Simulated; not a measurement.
# TiCo2: a trial structure relaxed, part 2 of 3

Where does TiCo2 go from the start given, structure reported for this formula (Fd-3m, No. 227)?

DFT PBE, scalar-relativistic, plane waves, PAW. The steps go on from the part before.

### Step 3. Relaxing cell and atoms

input.yaml

```yaml
crystal:
  lattice:
    - [0.0, 3.352, 3.352]
    - [3.352, 0.0, 3.352]
    - [3.352, 3.352, 0.0]
  atoms:
    - { symbol: Ti, position: [0.5, 0.5, 0.5], spin: -0.36 }
    - { symbol: Ti, position: [0.75, 0.75, 0.75], spin: -0.36 }
    - { symbol: Co, position: [0.125, 0.125, 0.125], spin: 0.9 }
    - { symbol: Co, position: [0.625, 0.125, 0.125], spin: 0.9 }
    - { symbol: Co, position: [0.125, 0.125, 0.625], spin: 0.9 }
    - { symbol: Co, position: [0.125, 0.625, 0.125], spin: 0.9 }
basis:
  ecutwfc: 420
kpoints:
  mp_grid: { grid: [10, 10, 10] }
hamiltonian:
  xc: pbe
scf:
  occupations: { method: gaussian, width: 0.1 }
output:
  forces: true
  stress: true
  eigenvalues: true
  populations: true
  write_density: true
  write_potential: true
  elf: true
  volumetric_format: npy
magnetization:
  spin_polarized: true
relax:
  adjacent_minimum: "off"
  f_tol: 0.01
  max_steps: 80
  cell: { stress_tol: 0.05 }
```

Launch:

```sh
$ dft run input.yaml --threads 1 --pin off --max-ram 2560MiB --backend cpu --events-out ev --progress --plain --runs-dir out
```

Log:

```text
Warning: RAYON_NUM_THREADS=1 ignored (pool sized by the plan → 1); use --threads N
Engine: dft, aarch64-unknown-linux-gnu
Pseudopotentials: kind: paw
Pseudopotential: Ti, paw, valence charge 12, recommended cutoff 420 eV (normal), Ti.paw
Pseudopotential: Co, paw, valence charge 17, recommended cutoff 420 eV (normal), Co.paw
Functional definition: PBE
  parameter kappa = 0.804
  parameter beta = 0.06672455060314922
  exchange = pbe_x(kappa = kappa, mu = beta*pi^2/3)
  correlation = pbe_c(beta = beta)
Crystal: 6 atoms, lattice volume = 75.326 Å³
Basis set: ecut = 420 eV, 1459 PW (Γ), exchange–correlation on 64×64×64 points (8 copies of the dense FFT grid, shifted against one another)
Bands: 58, of which v1, the nominal top of the filled ones, is band 46 counted from 1 (45 counted from 0)
Symmetry: 48 space group operations
Space group: Fd-3m (ITA 227), of the structure as read, at distance tolerance 4.2e-5 Å
Magnetic group: BNS 227.128 (UNI 1630), of the structure as read, at distance tolerance 4.2e-5 Å
k-points: 47 of 1000
Non-local potential: Ti, projectors of the file, l = 0: 3, l = 1: 2, l = 2: 3, l = 3: 1
Non-local potential: Co, projectors of the file, l = 0: 3, l = 1: 2, l = 2: 3, l = 3: 1
PAW form: soft (Blöchl's): semilocal exchange-correlation on the pseudo side does not see the compensation charge
PAW one-centre angular grid: Ti, 590 points (default); XC on 64 Gauss nodes
PAW one-centre angular grid: Co, 590 points (default); XC on 64 Gauss nodes
Initial density: superposition of atomic densities (chi_scale 0.1, normalization cell)
Starting moments: Σ|m| = 4.32 μB on 6 of 6 sites
Initial wavefunctions: pseudopotential atomic-orbital guess
Functional: x = pbe(κ = 0.804, μ = 0.2195149727645171), c = pbe(β = 0.06672455060314922)
SCF iter   1: F=—  HF=-25505.797860 eV  |F-HF|=—  |Δ(HF+E_count)|=         —  Δρ=7.24e-2 (↑4.01e-2 ↓7.24e-2)  dr2=6.47e0  dr2_m=2.70e-1  M=3.270 μB ∫|m|=4.349 μB  β_m=0.30  ethr=3.10e-3  ⟨swp⟩=3.7  Hψ=15543  notcnv=0
Mixer restart at iter 1: flushing history
preconditioner: auto → Kerker (q_TF=auto, 2.821 Å⁻¹)  [metal: Δε(μ)=0.002 eV  Ē_g=4.581 eV  σ=0.100 eV  W_gap=0.01  n_scr=26 (ndim 8)  ℏωp=28.4 eV  f_vac=0.000  D(μ)=7.43/eV (n_scr^D=112)]
spin=Collinear: Kerker preconditioning applied to the charge; magnetization (m = ρ↑ − ρ↓) channel mixes plain (no charge-response kernel on spin).
SCF iter   2: F=—  HF=-25503.235284 eV  |F-HF|=—  |Δ(HF+E_count)|=    2.56e0  Δρ=2.92e-2 (↑2.33e-2 ↓2.92e-2)  dr2=2.89e0  dr2_m=1.21e-1  M=3.101 μB ∫|m|=4.336 μB  β_m=0.37  ethr=3.10e-3  ⟨swp⟩=2.0  Hψ=8810  notcnv=0  defer=417
SCF iter   3: F=—  HF=-25504.188159 eV  |F-HF|=—  |Δ(HF+E_count)|=   9.53e-1  Δρ=1.97e-2 (↑1.97e-2 ↓1.76e-2)  dr2=2.02e0  dr2_m=3.76e-2  M=2.973 μB ∫|m|=4.321 μB  β_m=0.68  ethr=3.10e-3  ⟨swp⟩=2.0  Hψ=6161  notcnv=0  defer=419
SCF iter   4: F=—  HF=-25505.775076 eV  |F-HF|=—  |Δ(HF+E_count)|=    1.59e0  Δρ=1.62e-2 (↑1.19e-2 ↓1.62e-2)  dr2=7.46e-1  dr2_m=6.64e-3  M=2.632 μB ∫|m|=4.285 μB  β_m=0.77  ethr=2.20e-3  ⟨swp⟩=2.9  Hψ=8602  notcnv=0  defer=410
SCF iter   5: F=—  HF=-25505.772139 eV  |F-HF|=—  |Δ(HF+E_count)|=   2.94e-3  Δρ=9.54e-3 (↑9.54e-3 ↓6.88e-3)  dr2=1.19e-1  dr2_m=2.12e-3  M=2.496 μB ∫|m|=4.257 μB  β_m=0.89  ethr=8.11e-4  ⟨swp⟩=2.6  Hψ=8652  notcnv=0  defer=312
SCF iter   6: F=—  HF=-25505.806628 eV  |F-HF|=—  |Δ(HF+E_count)|=         —  Δρ=4.60e-3 (↑4.60e-3 ↓2.23e-3)  dr2=2.76e-3  dr2_m=7.37e-3  M=2.379 μB ∫|m|=4.199 μB  β_m=0.89  ethr=1.29e-4  ⟨swp⟩=2.0  Hψ=8312  notcnv=0  defer=312
Mixer restart at iter 6: flushing history
SCF iter   7: F=—  HF=-25505.807998 eV  |F-HF|=—  |Δ(HF+E_count)|=   1.37e-3  Δρ=4.59e-3 (↑1.70e-3 ↓4.59e-3)  dr2=1.69e-2  dr2_m=1.72e-3  M=2.324 μB ∫|m|=4.176 μB  β_m=0.89  ethr=3.00e-6  ⟨swp⟩=2.1  Hψ=10616  notcnv=0  defer=312
SCF iter   8: F=—  HF=-25505.806576 eV  |F-HF|=—  |Δ(HF+E_count)|=   1.42e-3  Δρ=3.32e-3 (↑3.32e-3 ↓1.76e-3)  dr2=1.01e-2  dr2_m=4.86e-4  M=2.320 μB ∫|m|=4.164 μB  β_m=0.75  ethr=3.00e-6  ⟨swp⟩=2.1  Hψ=10647  notcnv=0  defer=313
SCF iter   9: F=—  HF=-25505.805157 eV  |F-HF|=—  |Δ(HF+E_count)|=   1.42e-3  Δρ=8.95e-4 (↑8.95e-4 ↓4.83e-4)  dr2=7.91e-4  dr2_m=3.44e-5  M=2.302 μB ∫|m|=4.151 μB  β_m=0.76  ethr=3.00e-6  ⟨swp⟩=2.1  Hψ=10043  notcnv=0  defer=308
SCF iter  10: F=—  HF=-25505.805121 eV  |F-HF|=—  |Δ(HF+E_count)|=   3.65e-5  Δρ=3.78e-4 (↑3.78e-4 ↓1.30e-4)  dr2=1.21e-4  dr2_m=1.40e-5  M=2.296 μB ∫|m|=4.144 μB  β_m=0.88  ethr=8.59e-7  ⟨swp⟩=2.2  Hψ=8748  notcnv=0  defer=303
SCF iter  11: F=—  HF=-25505.805107 eV  |F-HF|=—  |Δ(HF+E_count)|=   1.36e-5  Δρ=1.87e-4 (↑4.90e-5 ↓1.87e-4)  dr2=3.70e-5  dr2_m=3.51e-6  M=2.290 μB ∫|m|=4.133 μB  β_m=0.94  ethr=1.32e-7  ⟨swp⟩=2.0  Hψ=7315  notcnv=0  defer=303
SCF iter  12: F=—  HF=-25505.805113 eV  |F-HF|=—  |Δ(HF+E_count)|=   6.48e-6  Δρ=1.10e-4 (↑4.84e-5 ↓1.10e-4)  dr2=3.51e-6  dr2_m=4.26e-6  M=2.290 μB ∫|m|=4.130 μB  β_m=0.97  ethr=4.03e-8  ⟨swp⟩=2.0  Hψ=7191  notcnv=0  defer=303
SCF iter  13: F=—  HF=-25505.805112 eV  |F-HF|=—  |Δ(HF+E_count)|=   1.20e-6  Δρ=1.32e-4 (↑2.91e-5 ↓1.32e-4)  dr2=1.33e-5  dr2_m=3.31e-6  M=2.287 μB ∫|m|=4.123 μB  β_m=0.97  ethr=3.82e-9  ⟨swp⟩=2.2  Hψ=9177  notcnv=0  defer=303
SCF iter  14: F=—  HF=-25505.805113 eV  |F-HF|=—  |Δ(HF+E_count)|=   9.83e-7  Δρ=1.87e-5 (↑1.87e-5 ↓4.22e-6)  dr2=4.65e-7  dr2_m=3.96e-8  M=2.288 μB ∫|m|=4.126 μB  β_m=0.98  ethr=3.82e-9  ⟨swp⟩=2.0  Hψ=7628  notcnv=0  defer=303
SCF iter  15: F=—  HF=-25505.805113 eV  |F-HF|=—  |Δ(HF+E_count)|=   3.12e-8  Δρ=1.77e-5 (↑3.97e-6 ↓1.77e-5)  dr2=1.16e-7  dr2_m=7.75e-8  M=2.288 μB ∫|m|=4.124 μB  β_m=0.95  ethr=5.05e-10  ⟨swp⟩=2.0  Hψ=7326  notcnv=0  defer=303
SCF iter  16: F=—  HF=-25505.805113 eV  |F-HF|=—  |Δ(HF+E_count)|=   5.60e-9  Δρ=2.11e-6 (↑5.20e-7 ↓2.11e-6)  dr2=2.41e-9  dr2_m=6.27e-10  M=2.288 μB ∫|m|=4.125 μB  β_m=0.98  ethr=1.26e-10  ⟨swp⟩=1.5  Hψ=6545  notcnv=0  defer=303
SCF iter  17: F=-25505.805113 eV  HF=-25505.805113 eV  |F-HF|=5.11e-9  |Δ(HF+E_count)|=  2.62e-10  Δρ=1.39e-6 (↑1.22e-6 ↓1.39e-6)  dr2=5.54e-9  dr2_m=1.14e-11  M=2.288 μB ∫|m|=4.125 μB  ethr=2.62e-12  ⟨swp⟩=10.4  Hψ=30445  notcnv=0
SCF 1 converged in 17 iterations: F = -25505.805113 eV  dr2 = 5.54e-9
relax step   1: F+E_penalty+E_count = -25505.80511329 eV  Δ(F+E_penalty+E_count) = +0.000e0 eV  max|allowed force component| = 6.939e-18 eV/Å  Δτ_max = 0.0000 Å  P = -3.538 GPa  Ω = 75.326 Å³  (17 SCF iters, dr2 threshold 1.00e-7 eV, accepted)
[... 20 lines left out ...]
relax step   2: F+E_penalty+E_count = -25505.82167027 eV  Δ(F+E_penalty+E_count) = -1.656e-2 eV  max|allowed force component| = 3.778e-17 eV/Å  Δτ_max = 0.0000 Å  P = -1.089 GPa  Ω = 74.238 Å³  energy of the carried Pulay correction = +7.134e-4 eV  (12 SCF iters, dr2 threshold 6.00e-7 eV, accepted)
[... 16 lines left out ...]
relax step   3: F+E_penalty+E_count = -25505.82355065 eV  Δ(F+E_penalty+E_count) = -1.880e-3 eV  max|allowed force component| = 4.318e-17 eV/Å  Δτ_max = 0.0000 Å  P = +0.036 GPa  Ω = 73.764 Å³  energy of the carried Pulay correction = +1.027e-3 eV  (11 SCF iters, dr2 threshold 6.00e-7 eV, accepted)
[... 18 lines left out ...]
relax step   4: F+E_penalty+E_count = -25505.82262454 eV  Δ(F+E_penalty+E_count) = +9.261e-4 eV  max|allowed force component| = 4.587e-17 eV/Å  Δτ_max = 0.0000 Å  P = +0.022 GPa  Ω = 73.764 Å³  stress off target by 2.24e-2 GPa  SCF on the basis re-selected at this cell (its energy is not comparable with the rows above)  (13 SCF iters)
basis re-selected at this cell: Δ(F+E_penalty+E_count) = +9.261e-4 eV, ΔP = -0.014 GPa vs the last step (what re-selecting the basis moved, of the pressure what is left beyond the Pulay correction that the steps carried, after the strain that the cell walked since its last selection, with what the two solves' SCF thresholds leave and, on support functions, any second-order correction that the steps lacked; it is no measure of the basis error at this ecutwfc). This SCF's stress stands 2.24e-2 GPa from its target on what of the cell is left free (relax.cell.stress_tol is 5.00e-2 GPa) and its largest allowed force component is 4.59e-17 eV/Å (relax.f_tol is 1.00e-2 eV/Å): within both
SCF converged after 13 iterations
Magnetization: 2.0174 μB (47.0087 up, 44.9913 down)
Absolute magnetization: 3.5411 μB (∫|ρ↑−ρ↓|, with the PAW one-centre terms)
Spin contamination: 0.2322 ħ² per cell (⟨S²⟩ above its minimum at these occupations)
Per-site moments (μB) at R_I (Å): [(-0.2621360507628002, 1.1384964081016853), (-0.26213605076280005, 1.1384964081016848), (0.6908271056887881, 0.9709129991022746), (0.6908271056887885, 0.9709129991022746), (0.6908271056887891, 0.9709129991022746), (0.6908271056887887, 0.9709129991022746)]
Free energy (F): -25505.822625 eV
Harris-Foulkes:  -25505.822625 eV  (|F-HF|=0.00e0)
Internal energy: -25505.780463 eV  (E = F + TS)
E sigma→0 (E₀):  -25505.801544 eV
Entropy (-TS):   -0.042162 eV (-7.027 meV/atom)
Fermi energy:    17.450185 eV
--- Per-component energies (eV) ---
  E_band       = -1286.969460
  E_kinetic    = 2371.479137
  E_local      = -14227.004422  (includes V_loc(G=0)·N_el)
  E_nonlocal   = 1819.363405
  E_hartree    = 6055.287088
  E_xc         = -836.229026
  E_vxc        = -1071.733199  (∫ρ·V_xc dr)
  E_paw        = -8150.541029  (= ΣΔE_a)
  E_vpaw       = -2289.649312  (= ΣTr[D̂ρ^β])
  E_aug_tail   = 0.000451  (compensation charges beyond the density's cutoff)
  E_ewald      = -12538.136067
  E_smearing   = -0.042162  (= −TS)
  E_closure    = 0.000000  (closes the sum)
  Σ components = -25505.822625   (vs F -25505.822625, Δ=0.00e0)
--- Forces (eV/Å), atoms counted from 1 ---
  atom   1  Ti     0.00000000     0.00000000     0.00000000
  atom   2  Ti    -0.00000000    -0.00000000    -0.00000000
  atom   3  Co     0.00000000     0.00000000    -0.00000000
  atom   4  Co     0.00000000    -0.00000000     0.00000000
  atom   5  Co     0.00000000     0.00000000     0.00000000
  atom   6  Co     0.00000000    -0.00000000     0.00000000
  max |Σ_I F_I| component: 9.83e-18 eV/Å
--- Stress (GPa, compression-positive) ---
        0.022366       0.000000       0.000000
        0.000000       0.022366       0.000000
        0.000000       0.000000       0.022366
  P = ⅓ Tr σ = 0.0224 GPa (0.224 kbar)
--- Band table (eV; the first three rows and the last of 94) ---
  k-point 0 ↑: bands = ["-78.0280", "-77.9544", "-77.9544", "-77.9544", "-41.6505", "-41.3669", "-41.3669", "-41.3669", "-41.2640", "-41.2640", "-41.1135", "-41.1135", "-41.1135", "-41.1003", "-41.1003", "-41.1003", "-39.5259", "-39.4366", "-15.8326", "-15.8326", "-15.8326", "-15.6369", "-15.6369", "-15.6369", "9.2600", "12.4444", "13.2532", "13.2532", "13.2532", "14.0524", "14.0524", "14.0524", "14.3610", "14.3610", "16.2288", "16.2288", "16.3193", "16.3193", "16.3193", "16.4101", "16.4101", "16.4555", "16.4555", "16.4555", "16.7899", "16.7899", "16.7899", "17.8722", "17.8722", "17.8722", "18.4025", "18.4025", "18.4025", "18.7223", "20.0706", "20.0706", "23.0890", "23.0890"]
[... 3 lines left out ...]
--- Relaxed structure (3 steps of the walk, 3 accepted, 1 SCFs on fresh bases) ---
  F+E_penalty+E_count = -25505.82262454 eV   max|allowed force component| = 4.587e-17 eV/Å   (the final SCF, on the basis selected at the relaxed cell)
  cell:  # Å, volume = 73.7639 Å³
    - [4.267374077550056e-34, 3.328674742338845, 3.328674742338845]
    - [3.328674742338845, 6.369215041119491e-35, 3.328674742338845]
    - [3.328674742338845, 3.328674742338845, 1.5923037602798714e-34]
  atoms:
    - { symbol: Ti, position: [0.5, 0.5, 0.5] }
    - { symbol: Ti, position: [0.75, 0.75, 0.75] }
    - { symbol: Co, position: [0.125, 0.125, 0.125] }
    - { symbol: Co, position: [0.625, 0.125, 0.125] }
    - { symbol: Co, position: [0.125, 0.125, 0.625] }
    - { symbol: Co, position: [0.125, 0.625, 0.125] }
--- Löwdin populations: 6 sites ---
  site symbol       q [e]    m [muB]
     0     Ti     11.7761    -0.3242
     1     Ti     11.7761    -0.3242
     2     Co     16.8360     0.6903
     3     Co     16.8360     0.6903
     4     Co     16.8360     0.6903
     5     Co     16.8360     0.6903
  spilling = 0.011998 (of n_electrons = 92.000000)
```

It took 6.4 min on 1 thread of Arm Neoverse N1, shared host; peak memory 0.61 GiB.

The steps of the relaxation:

```
step  energy from step 1 (eV/cell)  largest force component (eV/Å)  pressure (GPa)  volume (Å³)
   1                        0.0000                          0.0000           -3.54        75.33
   2                       -0.0166                          0.0000           -1.09        74.24
   3                       -0.0184                          0.0000            0.04        73.76
   4                       -0.0175                          0.0000            0.02        73.76
```

Step 1 is the start. Step 4 repeats the geometry before it on a plane-wave basis chosen anew for that cell, so its energy need not be comparable with the rows above.

Lengths and angles in the start's conventional setting:

|  | before | after | change |
| --- | --- | --- | --- |
| a (Å) | 6.704 | 6.657 | -0.7 % |
| b (Å) | 6.704 | 6.657 | -0.7 % |
| c (Å) | 6.704 | 6.657 | -0.7 % |
| volume (Å³/atom) | 12.55 | 12.29 | -2.1 % |
| shortest distance (Å) | 2.370 | 2.354 | -0.7 % |
| space group (0.01 Å) | Fd-3m | Fd-3m | same |

The run keeps the 48 symmetry operations of the start, so it could not have lowered the symmetry.

By site:

```tsv
atom	moment in the atom's sphere (μB)	Löwdin electrons
Ti1	-0.26	11.78
Ti2	-0.26	11.78
Co3	0.69	16.84
Co4	0.69	16.84
Co5	0.69	16.84
Co6	0.69	16.84
```

The Löwdin counts miss 1.10 of the 92 electrons, which the atomic orbitals do not span, so they are no charges.

The maps below are laid out on this run's own conventional cell (a, b, c = 6.657, 6.657, 6.657 Å).

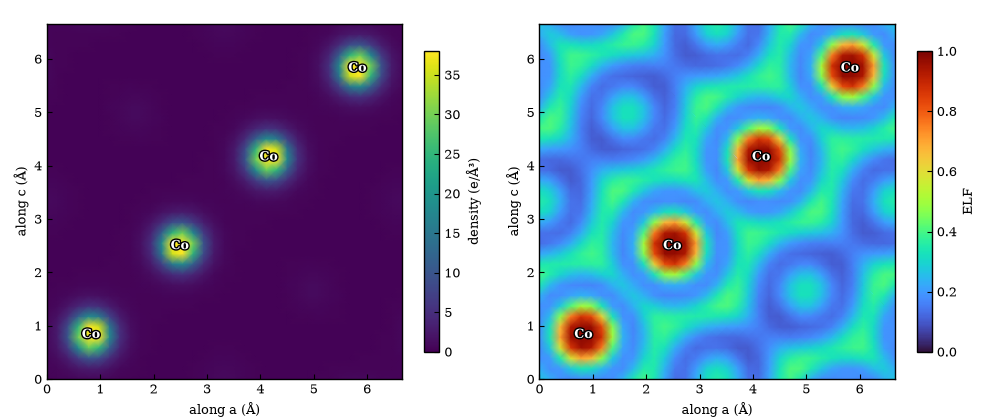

Density (left) and ELF (right) in a lattice plane of the grid's cell (edges 6.66 and 6.66 Å, at 0.125 of the third edge), which holds Co. Only atoms in the plane are labelled; the density scale stops at 38.01 e/Å³. Both are smooth fields of the valence electrons: close to the nuclei they are not physical.

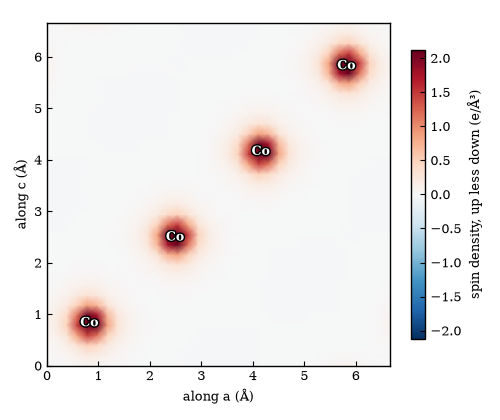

Spin density in a lattice plane of the grid's cell (edges 6.66 and 6.66 Å, at 0.125 of the third edge), which holds Co.

(Part 2 of 3 ends here.)
